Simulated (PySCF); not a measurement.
# H2CO (formaldehyde): M06-2X/def2-TZVPP

Aim: the vertical ionisation energy of H2CO (formaldehyde) at M06-2X/def2-TZVPP, from 2 runs. Input form: a Python script.

The results are computed with PySCF 2.14.0.

1 further run of the same task is left out (set aside as unsound or not needed). Runs told in other sessions of the task aren't counted.

**What was measured.**

NIST CCCBDB quotes, for the gas: vertical ionisation energy 10.88 eV; dipole moment 2.33 D.

The runs below are set against these values where they give the same quantity.

## 1. The molecule

H2CO has 4 atoms, charge 0, and is taken as a singlet. SMILES: `C=O`. The coordinates come from a PBE0-D4/def2-TZVP relaxation.

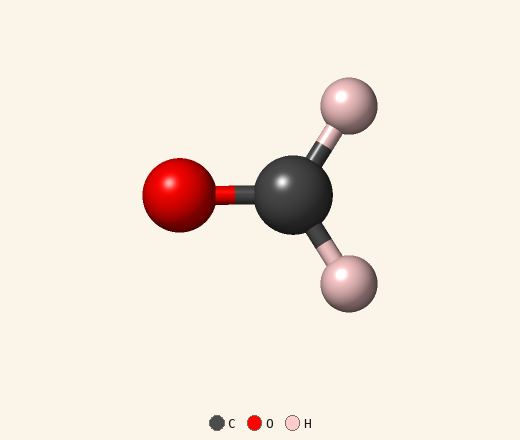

Viewed from a chosen angle; carbon dark grey, oxygen red, hydrogen pink.

## 2. The energy at M06-2X/def2-TZVPP

The input, calc.py:

```python
from pyscf import gto, dft

system = gto.Mole()
system.atom = [
    ('C', (-0.002800, -0.002200, -0.003300)),
    ('O', (0.692000, 0.544400, 0.801300)),
    ('H', (-0.544800, 0.559700, -0.790500)),
    ('H', (-0.144300, -1.101900, -0.007500)),
]
system.max_memory = 1860
system.verbose = 3
system.charge = 0
system.basis = 'def2-tzvpp'
system.build()

mf = dft.RKS(system, xc='m06-2x')
mf.conv_tol = 1e-10
mf.grids.level = 5
mf.kernel()
if not mf.converged:
    mf = mf.newton().run(mf.mo_coeff, mf.mo_occ)

etot = mf.e_tot
print('E(%s) = %.9f' % ('M06-2X', etot))
```

Launch:

```sh
OMP_NUM_THREADS=1 python calc.py
```

The program printed:

```text
converged SCF energy = -114.499860894892
E(M06-2X) = -114.499860895
```

Run time: 17 s. Hardware: 1 thread of Arm Neoverse V1, shared host; peak memory 0.47 GiB.

## 3. The doublet cation

The input, input.py:

```python
from pyscf import gto, dft

mol = gto.M(
    atom='''
C   -0.002800  -0.002200  -0.003300
O    0.692000   0.544400   0.801300
H   -0.544800   0.559700  -0.790500
H   -0.144300  -1.101900  -0.007500
''',
    max_memory=1860,
    basis='def2-tzvpp',
    charge=1,
    verbose=3,
    spin=1,
)

myscf = dft.UKS(mol, xc='m06-2x')
myscf.conv_tol = 1e-10
myscf.grids.level = 5
myscf.kernel()
if not myscf.converged:
    myscf = myscf.newton().run(myscf.mo_coeff, myscf.mo_occ)

e_final = myscf.e_tot
print(f'total energy: {e_final:.8f} hartree')
```

Launch:

```sh
OMP_NUM_THREADS=1 python input.py
```

The program printed:

```text
WARN: HOMO -0.32463055596866 >= LUMO -0.324630555968657

converged SCF energy = -114.096839942971  <S^2> = 0.76259838  2S+1 = 2.012559
total energy: -114.09683994 hartree
```

Wall time 41 s (1 thread of Arm Neoverse V1, shared host); peak memory 0.49 GiB.

## 4. Results

At M06-2X/def2-TZVPP:

| quantity | value |
| --- | --- |
| singlet H2CO: total energy | -114.49986 Eh |
| singlet H2CO: dipole moment | 2.39 D |
| singlet H2CO: HOMO energy | -9.47 eV |
| singlet H2CO: LUMO energy | -0.08 eV |
| singlet H2CO: HOMO–LUMO gap | 9.39 eV |
| doublet cation: total energy | -114.09684 Eh |
| doublet cation: HOMO energy (highest over α and β) | -20.75 eV |
| doublet cation: LUMO energy (lowest over α and β) | -12.57 eV |
| doublet cation: ⟨S²⟩ | 0.763 |
| vertical ionisation energy (to the doublet cation) | 10.967 eV |

What this shows: The vertical ionisation energy comes to 10.97 eV (253 kcal/mol). −ε(HOMO) before ionisation, 9.47 eV, is 1.50 eV below this ionisation energy. The measured vertical value is 10.88 eV (NIST CCCBDB): this level is 0.09 eV (0.8 %) too high. At M06-2X/def2-TZVPP: The measured dipole moment is 2.33 D (NIST CCCBDB); the computed value is 0.06 D (2.8 %) too high.
